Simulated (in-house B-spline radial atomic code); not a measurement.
# Np⁴⁺: excited configurations

Wanted: excitation energies of Np⁴⁺ as differences of total energies (ΔSCF).

Method: Dirac-Hartree-Fock, average of configuration, Fermi nucleus, basis-set limit. Code: in-house B-spline radial atomic code version 1.

**1. What is computed**

```
element       : neptunium (Z = 93)
charge        : +4
electrons     : 89
configuration : [Rn] 5f3
Hamiltonian   : Dirac-Coulomb
nucleus       : Fermi, rms radius 5.744 fm
```

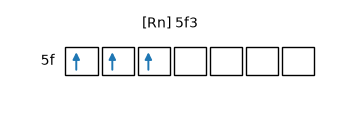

Occupation of the outer shells (arrows by Hund's rule).

The boxes draw the filling by Hund's rule, which heavy ions in jj coupling don't follow; these runs average over all states of the configuration.

Settings of the run:

```ini
Z = 93
electrons = 89.0
configuration = [Rn] 5f3
hamiltonian = dirac
method = hf
spin_polarised = False
nucleus = fermi
rms_radius = 5.743554869145866
mass_number = 237
atomic_mass = 237.04817164
speed_of_light = 137.035999084
```

The reference is known from an earlier run: -28844.435008 hartree in all. Up to eight levels, counted from the top:

| orbital | occupation | energy (eV) | <r> (bohr) |
| --- | --- | --- | --- |
| 5p3/2 | 4 | -269.03 | 0.7573 |
| 5d3/2 | 4 | -163.68 | 0.8455 |
| 5d5/2 | 6 | -154.51 | 0.8725 |
| 6s1/2 | 2 | -97.244 | 1.434 |
| 6p1/2 | 2 | -73.976 | 1.564 |
| 6p3/2 | 4 | -62.459 | 1.753 |
| 5f5/2 | 1.28571 | -48.570 | 1.247 |
| 5f7/2 | 1.71429 | -47.592 | 1.271 |

**2. Configuration [Xe] 4f14 5d10 5f3 6s2 6p5 10g1**

The settings differ from step 1 so:

```diff
@@ -2,3 +2,3 @@
 electrons = 89.0
-configuration = [Rn] 5f3
+configuration = [Xe] 4f14 5d10 5f3 6s2 6p5 10g1
 hamiltonian = dirac
```

Results of the run (chosen fields of its result record, rounded):

```text
{
  "status": "converged",
  "iterations": 10,
  "energy [hartree]": {"total": -28842.1505846, "kinetic": 35455.6777836, "nuclear": -74395.911907, "coulomb": 10570.1874175, "exact_exchange": -472.103878714},
  "breit [hartree]": {"gaunt": 43.7207, "retardation": -4.604681, "frequency_dependence": -1.059013},
  "qed [hartree]": {"self_energy": 35.51006, "uehling": -9.0052, "wichmann_kroll": 0.4852965},
  "total_with_corrections [hartree]": -28777.0656333,
  "orbitals [hartree, bohr; first row names the columns]": [
    ["name", "occ", "eps", "<r>"],
    ["1s1/2", 2.0, -4395.0154, 0.01344],
    ["2s1/2", 2.0, -832.85381, 0.055593],
    ["2p1/2", 2.0, -802.48612, 0.045007],
    ["2p3/2", 4.0, -653.89089, 0.055334],
    ["3s1/2", 2.0, -215.62767, 0.14467],
    ["3p1/2", 2.0, -201.84239, 0.13597],
    ["3p3/2", 4.0, -167.15882, 0.15446],
    ["3d3/2", 4.0, -145.4902, 0.13332],
    ["3d5/2", 6.0, -138.54788, 0.13877],
    ["4s1/2", 2.0, -58.473868, 0.31427],
    ["4p1/2", 2.0, -52.197251, 0.31264],
    ["4p3/2", 4.0, -42.990579, 0.34793],
    ["4d3/2", 4.0, -32.972358, 0.34452],
    ["4d5/2", 6.0, -31.272811, 0.35524],
    ["5s1/2", 2.0, -15.117485, 0.65705],
    ["5p1/2", 2.0, -12.566686, 0.68342],
    ["5p3/2", 4.0, -10.365709, 0.75813],
    ["4f5/2", 6.0, -18.064949, 0.34412],
    ["4f7/2", 8.0, -17.62391, 0.3494],
    ["5d3/2", 4.0, -6.4931922, 0.84373],
    ["5d5/2", 6.0, -6.1564521, 0.87062],
    ["5f5/2", 1.2857, -2.2458581, 1.2161],
    ["5f7/2", 1.7143, -2.2093581, 1.2369],
    ["6s1/2", 2.0, -3.9788279, 1.4164],
    ["6p1/2", 1.6667, -3.141998, 1.5388],
    ["6p3/2", 3.3333, -2.7055994, 1.7139],
    ["10g7/2", 0.44444, -0.12677092, 27.495],
    ["10g9/2", 0.55556, -0.12682594, 27.482]
  ],
  "sum_r [bohr^k]": {"-1": 800.1135, "1": 70.60352, "2": 895.5273},
  "energy_minus_base [hartree]": 2.28442359,
  "energy_minus_base_with_corrections [hartree]": 2.28099474
}
```

It took 3.8 s on 1 thread, shared host.

energy_minus_base is the energy less that of the reference run.

**3. Run with [Xe] 4f14 5d9 5f3 5g1 6s2 6p6**

The settings differ from step 2 so:

```diff
@@ -2,3 +2,3 @@
 electrons = 89.0
-configuration = [Xe] 4f14 5d10 5f3 6s2 6p5 10g1
+configuration = [Xe] 4f14 5d9 5f3 5g1 6s2 6p6
 hamiltonian = dirac
```

Result record:

```text
{
  "status": "converged",
  "iterations": 10,
  "energy [hartree]": {"total": -28839.2681084, "kinetic": 35453.8040578, "nuclear": -74381.0207302, "coulomb": 10559.1741799, "exact_exchange": -471.225615947},
  "breit [hartree]": {"gaunt": 43.72236, "retardation": -4.604825, "frequency_dependence": -1.059488},
  "qed [hartree]": {"self_energy": 35.51259, "uehling": -9.005672, "wichmann_kroll": 0.4853235},
  "total_with_corrections [hartree]": -28774.1800307,
  "orbitals [hartree, bohr; first row names the columns]": [
    ["name", "occ", "eps", "<r>"],
    ["1s1/2", 2.0, -4395.1887, 0.01344],
    ["2s1/2", 2.0, -833.0416, 0.055592],
    ["2p1/2", 2.0, -802.67308, 0.045007],
    ["2p3/2", 4.0, -654.07847, 0.055334],
    ["3s1/2", 2.0, -215.80102, 0.14467],
    ["3p1/2", 2.0, -202.01759, 0.13596],
    ["3p3/2", 4.0, -167.33119, 0.15445],
    ["3d3/2", 4.0, -145.6635, 0.13331],
    ["3d5/2", 6.0, -138.72052, 0.13877],
    ["4s1/2", 2.0, -58.630975, 0.31424],
    ["4p1/2", 2.0, -52.353707, 0.31259],
    ["4p3/2", 4.0, -43.14511, 0.34785],
    ["4d3/2", 4.0, -33.120755, 0.34479],
    ["4d5/2", 6.0, -31.420623, 0.35553],
    ["5s1/2", 2.0, -15.210442, 0.65494],
    ["5p1/2", 2.0, -12.639263, 0.68004],
    ["5p3/2", 4.0, -10.416416, 0.75341],
    ["4f5/2", 6.0, -18.217121, 0.34387],
    ["4f7/2", 8.0, -17.775783, 0.34913],
    ["5d3/2", 3.6, -6.5553581, 0.83737],
    ["5d5/2", 5.4, -6.2130715, 0.86322],
    ["5f5/2", 1.2857, -2.2271427, 1.18],
    ["5f7/2", 1.7143, -2.1857816, 1.1996],
    ["5g7/2", 0.44444, -0.50533845, 5.3448],
    ["5g9/2", 0.55556, -0.50559525, 5.3382],
    ["6s1/2", 2.0, -3.9669671, 1.4013],
    ["6p1/2", 2.0, -3.0778772, 1.5176],
    ["6p3/2", 4.0, -2.6184086, 1.6896]
  ],
  "sum_r [bohr^k]": {"-1": 799.9534, "1": 48.87867, "2": 75.31164},
  "energy_minus_base [hartree]": 5.16689973,
  "energy_minus_base_with_corrections [hartree]": 5.1665974
}
```

It took 1.9 s on 1 thread, shared host.

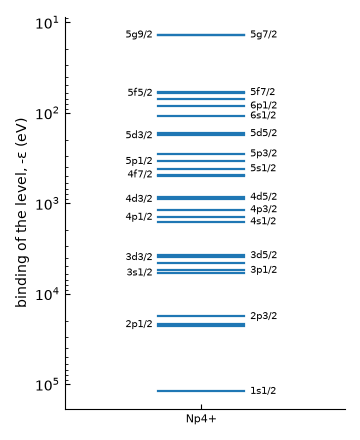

Orbital energies of this run on a logarithmic scale.

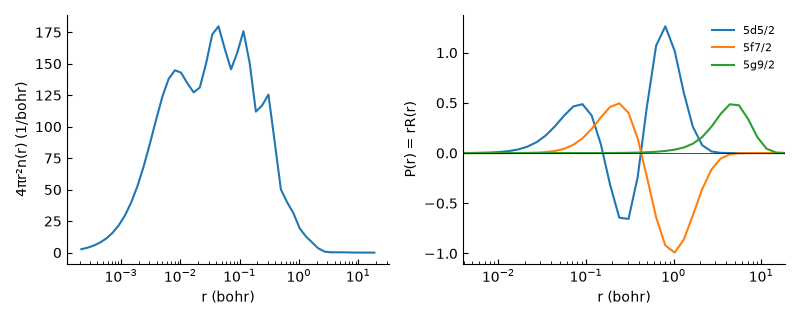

Radial density (left) and the radial functions of 5d5/2, 5f7/2, 5g9/2 (right).

On the record's full grid the radial density has clear maxima near r = 0.0081, 0.044, 0.12, 0.31, 4.4 bohr.

X-ray form factor of the spherical density:

| sinθ/λ (1/Å) | f (electrons) |
| --- | --- |
| 0 | 89.000 |
| 0.1 | 84.950 |
| 0.2 | 77.542 |
| 0.3 | 69.210 |
| 0.4 | 61.897 |
| 0.6 | 50.832 |
| 0.8 | 42.490 |
| 1 | 35.984 |
| 1.4 | 26.625 |
| 1.8 | 20.251 |
| 2.5 | 14.509 |
| 4 | 9.004 |
| 6 | 5.215 |

**4. Run with [Xe] 4f14 5d9 5f3 6s2 6p6 9p1**

The settings differ from step 3 so:

```diff
@@ -2,3 +2,3 @@
 electrons = 89.0
-configuration = [Xe] 4f14 5d9 5f3 5g1 6s2 6p6
+configuration = [Xe] 4f14 5d9 5f3 6s2 6p6 9p1
 hamiltonian = dirac
```

Result record:

```text
{
  "status": "converged",
  "iterations": 10,
  "energy [hartree]": {"total": -28839.1710539, "kinetic": 35453.7287034, "nuclear": -74374.7448628, "coulomb": 10553.0783415, "exact_exchange": -471.233235991},
  "breit [hartree]": {"gaunt": 43.72262, "retardation": -4.604865, "frequency_dependence": -1.0595},
  "qed [hartree]": {"self_energy": 35.51261, "uehling": -9.005672, "wichmann_kroll": 0.4853236},
  "total_with_corrections [hartree]": -28774.082746,
  "orbitals [hartree, bohr; first row names the columns]": [
    ["name", "occ", "eps", "<r>"],
    ["1s1/2", 2.0, -4395.2563, 0.01344],
    ["2s1/2", 2.0, -833.10976, 0.055592],
    ["2p1/2", 2.0, -802.74116, 0.045007],
    ["2p3/2", 4.0, -654.14665, 0.055334],
    ["3s1/2", 2.0, -215.8696, 0.14467],
    ["3p1/2", 2.0, -202.08616, 0.13596],
    ["3p3/2", 4.0, -167.3998, 0.15445],
    ["3d3/2", 4.0, -145.73202, 0.13331],
    ["3d5/2", 6.0, -138.78905, 0.13877],
    ["4s1/2", 2.0, -58.6999, 0.31424],
    ["4p1/2", 2.0, -52.422651, 0.31259],
    ["4p3/2", 4.0, -43.214116, 0.34785],
    ["4d3/2", 4.0, -33.189687, 0.34479],
    ["4d5/2", 6.0, -31.489573, 0.35553],
    ["5s1/2", 2.0, -15.28019, 0.65495],
    ["5p1/2", 2.0, -12.70907, 0.68005],
    ["5p3/2", 4.0, -10.486391, 0.75344],
    ["4f5/2", 6.0, -18.286041, 0.34387],
    ["4f7/2", 8.0, -17.844709, 0.34913],
    ["5d3/2", 3.6, -6.6254385, 0.83745],
    ["5d5/2", 5.4, -6.2832079, 0.86331],
    ["5f5/2", 1.2857, -2.29795, 1.1805],
    ["5f7/2", 1.7143, -2.2566286, 1.2001],
    ["6s1/2", 2.0, -4.039167, 1.4015],
    ["6p1/2", 2.0, -3.1503051, 1.5178],
    ["6p3/2", 4.0, -2.6911737, 1.6898],
    ["9p1/2", 0.33333, -0.42150292, 8.8053],
    ["9p3/2", 0.66667, -0.40190441, 9.2429]
  ],
  "sum_r [bohr^k]": {"-1": 799.8859, "1": 52.63832, "2": 135.9704},
  "energy_minus_base [hartree]": 5.26395422,
  "energy_minus_base_with_corrections [hartree]": 5.2638821
}
```

It took 1.7 s on 1 thread, shared host.

**5. Run with [Xe] 4f14 5d10 5f3 6s2 6p5 7s1**

The settings differ from step 4 so:

```diff
@@ -2,3 +2,3 @@
 electrons = 89.0
-configuration = [Xe] 4f14 5d9 5f3 6s2 6p6 9p1
+configuration = [Xe] 4f14 5d10 5f3 6s2 6p5 7s1
 hamiltonian = dirac
```

Result record:

```text
{
  "status": "converged",
  "iterations": 10,
  "energy [hartree]": {"total": -28843.3100744, "kinetic": 35457.1839444, "nuclear": -74424.9133424, "coulomb": 10596.5773819, "exact_exchange": -472.158058301},
  "breit [hartree]": {"gaunt": 43.72157, "retardation": -4.604756, "frequency_dependence": -1.058941},
  "qed [hartree]": {"self_energy": 35.5116, "uehling": -9.005615, "wichmann_kroll": 0.4853174},
  "total_with_corrections [hartree]": -28778.2231061,
  "orbitals [hartree, bohr; first row names the columns]": [
    ["name", "occ", "eps", "<r>"],
    ["1s1/2", 2.0, -4394.7094, 0.01344],
    ["2s1/2", 2.0, -832.55053, 0.055593],
    ["2p1/2", 2.0, -802.18187, 0.045007],
    ["2p3/2", 4.0, -653.58696, 0.055334],
    ["3s1/2", 2.0, -215.32594, 0.14467],
    ["3p1/2", 2.0, -201.53985, 0.13597],
    ["3p3/2", 4.0, -166.85635, 0.15446],
    ["3d3/2", 4.0, -145.18752, 0.13332],
    ["3d5/2", 6.0, -138.24523, 0.13877],
    ["4s1/2", 2.0, -58.173416, 0.31427],
    ["4p1/2", 2.0, -51.895772, 0.31264],
    ["4p3/2", 4.0, -42.68925, 0.34794],
    ["4d3/2", 4.0, -32.670923, 0.34453],
    ["4d5/2", 6.0, -30.971416, 0.35525],
    ["5s1/2", 2.0, -14.820526, 0.65701],
    ["5p1/2", 2.0, -12.268097, 0.68351],
    ["5p3/2", 4.0, -10.067801, 0.75833],
    ["4f5/2", 6.0, -17.763456, 0.34414],
    ["4f7/2", 8.0, -17.322425, 0.34941],
    ["5d3/2", 4.0, -6.196086, 0.84409],
    ["5d5/2", 6.0, -5.8596179, 0.87102],
    ["5f5/2", 1.2857, -1.9526256, 1.2228],
    ["5f7/2", 1.7143, -1.9164389, 1.2443],
    ["6s1/2", 2.0, -3.6956305, 1.4178],
    ["6p1/2", 1.6667, -2.8567654, 1.5463],
    ["6p3/2", 3.3333, -2.4256443, 1.7298],
    ["7s1/2", 1.0, -1.2888851, 3.0364]
  ],
  "sum_r [bohr^k]": {"-1": 800.4254, "1": 46.24676, "2": 53.43044},
  "energy_minus_base [hartree]": 1.12493372,
  "energy_minus_base_with_corrections [hartree]": 1.12352194
}
```

Run time: 1.6 s. Hardware: 1 thread, shared host.

**6. Configuration [Rn] 5f2 7g1**

The settings differ from step 5 so:

```diff
@@ -2,3 +2,3 @@
 electrons = 89.0
-configuration = [Xe] 4f14 5d10 5f3 6s2 6p5 7s1
+configuration = [Rn] 5f2 7g1
 hamiltonian = dirac
```

Result record:

```text
{
  "status": "converged",
  "iterations": 10,
  "energy [hartree]": {"total": -28842.9945778, "kinetic": 35457.4798335, "nuclear": -74392.9377069, "coulomb": 10564.9548306, "exact_exchange": -472.491534875},
  "breit [hartree]": {"gaunt": 43.72997, "retardation": -4.606024, "frequency_dependence": -1.059414},
  "qed [hartree]": {"self_energy": 35.51163, "uehling": -9.005397, "wichmann_kroll": 0.4853088},
  "total_with_corrections [hartree]": -28777.9007068,
  "orbitals [hartree, bohr; first row names the columns]": [
    ["name", "occ", "eps", "<r>"],
    ["1s1/2", 2.0, -4395.055, 0.01344],
    ["2s1/2", 2.0, -832.91656, 0.055593],
    ["2p1/2", 2.0, -802.54479, 0.045008],
    ["2p3/2", 4.0, -653.95416, 0.055335],
    ["3s1/2", 2.0, -215.71077, 0.14468],
    ["3p1/2", 2.0, -201.9247, 0.13597],
    ["3p3/2", 4.0, -167.24212, 0.15446],
    ["3d3/2", 4.0, -145.57002, 0.13332],
    ["3d5/2", 6.0, -138.62845, 0.13877],
    ["4s1/2", 2.0, -58.556136, 0.31426],
    ["4p1/2", 2.0, -52.279842, 0.31261],
    ["4p3/2", 4.0, -43.072055, 0.3479],
    ["4d3/2", 4.0, -33.051792, 0.34451],
    ["4d5/2", 6.0, -31.352115, 0.35522],
    ["5s1/2", 2.0, -15.195368, 0.65629],
    ["5p1/2", 2.0, -12.640411, 0.68172],
    ["5p3/2", 4.0, -10.431879, 0.7555],
    ["4f5/2", 6.0, -18.142466, 0.34411],
    ["4f7/2", 8.0, -17.701356, 0.34938],
    ["5d3/2", 4.0, -6.5392433, 0.84122],
    ["5d5/2", 6.0, -6.1993426, 0.86757],
    ["6s1/2", 2.0, -4.0281959, 1.4089],
    ["6p1/2", 2.0, -3.1458354, 1.5269],
    ["6p3/2", 4.0, -2.6940772, 1.6999],
    ["5f5/2", 0.85714, -2.2773576, 1.1955],
    ["5f7/2", 1.1429, -2.2385006, 1.2155],
    ["7g7/2", 0.44444, -0.2591989, 12.364],
    ["7g9/2", 0.55556, -0.25935299, 12.354]
  ],
  "sum_r [bohr^k]": {"-1": 800.0815, "1": 55.72042, "2": 217.4547},
  "energy_minus_base [hartree]": 1.44043039,
  "energy_minus_base_with_corrections [hartree]": 1.4459213
}
```

It took 1.9 s on 1 thread, shared host.

**7. [Xe] 4f14 5d9 5f3 6s2 6p6 8f1**

The settings differ from step 6 so:

```diff
@@ -2,3 +2,3 @@
 electrons = 89.0
-configuration = [Rn] 5f2 7g1
+configuration = [Xe] 4f14 5d9 5f3 6s2 6p6 8f1
 hamiltonian = dirac
```

Result record:

```text
{
  "status": "converged",
  "iterations": 10,
  "energy [hartree]": {"total": -28839.0897572, "kinetic": 35453.6130642, "nuclear": -74373.6153471, "coulomb": 10552.1435267, "exact_exchange": -471.231000913},
  "breit [hartree]": {"gaunt": 43.72227, "retardation": -4.604814, "frequency_dependence": -1.059484},
  "qed [hartree]": {"self_energy": 35.51256, "uehling": -9.005666, "wichmann_kroll": 0.4853232},
  "total_with_corrections [hartree]": -28774.0017745,
  "orbitals [hartree, bohr; first row names the columns]": [
    ["name", "occ", "eps", "<r>"],
    ["1s1/2", 2.0, -4395.2682, 0.01344],
    ["2s1/2", 2.0, -833.1208, 0.055592],
    ["2p1/2", 2.0, -802.75234, 0.045007],
    ["2p3/2", 4.0, -654.15767, 0.055334],
    ["3s1/2", 2.0, -215.87997, 0.14467],
    ["3p1/2", 2.0, -202.09656, 0.13596],
    ["3p3/2", 4.0, -167.41016, 0.15445],
    ["3d3/2", 4.0, -145.7425, 0.13331],
    ["3d5/2", 6.0, -138.79951, 0.13877],
    ["4s1/2", 2.0, -58.710245, 0.31424],
    ["4p1/2", 2.0, -52.432984, 0.31259],
    ["4p3/2", 4.0, -43.224467, 0.34785],
    ["4d3/2", 4.0, -33.200123, 0.34479],
    ["4d5/2", 6.0, -31.500013, 0.35553],
    ["5s1/2", 2.0, -15.290532, 0.65497],
    ["5p1/2", 2.0, -12.719495, 0.68007],
    ["5p3/2", 4.0, -10.496921, 0.75346],
    ["4f5/2", 6.0, -18.296523, 0.34387],
    ["4f7/2", 8.0, -17.855198, 0.34913],
    ["5d3/2", 3.6, -6.6362737, 0.83745],
    ["5d5/2", 5.4, -6.2940804, 0.86331],
    ["5f5/2", 1.2857, -2.3093127, 1.1791],
    ["5f7/2", 1.7143, -2.2679944, 1.1987],
    ["6s1/2", 2.0, -4.0494144, 1.4017],
    ["6p1/2", 2.0, -3.1606846, 1.5181],
    ["6p3/2", 4.0, -2.7016254, 1.6901],
    ["8f5/2", 0.42857, -0.32779241, 10.314],
    ["8f7/2", 0.57143, -0.3269565, 10.346]
  ],
  "sum_r [bohr^k]": {"-1": 799.8738, "1": 53.87223, "2": 164.2048},
  "energy_minus_base [hartree]": 5.34525095,
  "energy_minus_base_with_corrections [hartree]": 5.34485357
}
```

Run time: 1.8 s. Hardware: 1 thread, shared host.

**8. The excitation energies**

| net move | configuration | energy above the reference (eV) | with Breit, QED, recoil (eV) | largest <r> (bohr) |
| --- | --- | --- | --- | --- |
| 6p → 7s | [Xe] 4f14 5d10 5f3 6s2 6p5 7s1 | 30.611 | 30.573 | 3.04 |
| 5f → 7g | [Rn] 5f2 7g1 | 39.196 | 39.346 | 12.4 |
| 6p → 10g | [Xe] 4f14 5d10 5f3 6s2 6p5 10g1 | 62.162 | 62.069 | 27.5 |
| 5d → 5g | [Xe] 4f14 5d9 5f3 5g1 6s2 6p6 | 140.60 | 140.59 | 5.34 |
| 5d → 9p | [Xe] 4f14 5d9 5f3 6s2 6p6 9p1 | 143.24 | 143.24 | 9.24 |
| 5d → 8f | [Xe] 4f14 5d9 5f3 6s2 6p6 8f1 | 145.45 | 145.44 | 10.3 |

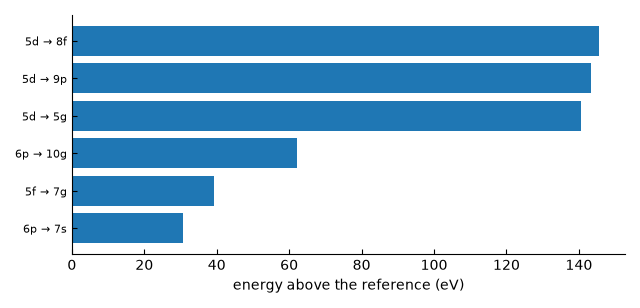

The configurations in order of energy, labelled by the net move of electrons.

Quantum defects of the promoted electron, δ = n − ζ/√(−2ε) with ζ = 5 and ε its orbital energy in hartree:

| promotion | δ |
| --- | --- |
| 6p → 7s | 3.886 |
| 5f → 7g | 0.057 |
| 6p → 10g | 0.071 |
| 5d → 9p | 3.468 |
| 5d → 8f | 1.820 |

The lowest of them is 6p → 7s at 30.611 eV and the highest 5d → 8f at 145.45 eV. 4 of them lie more than 2 % above the ionisation threshold that Koopmans' theorem gives (47.592 eV), where such states can decay by emitting an electron. Of those tabulated, the defect is largest for 7s (3.89) and least for 7g (0.06): low angular momentum penetrates the core, high angular momentum stays outside it. Two partly filled shells share a symmetry and can mix in the average, which may lower the energy, for: 5d → 8f. These are averages over configurations, without correlation, not spectroscopic levels.
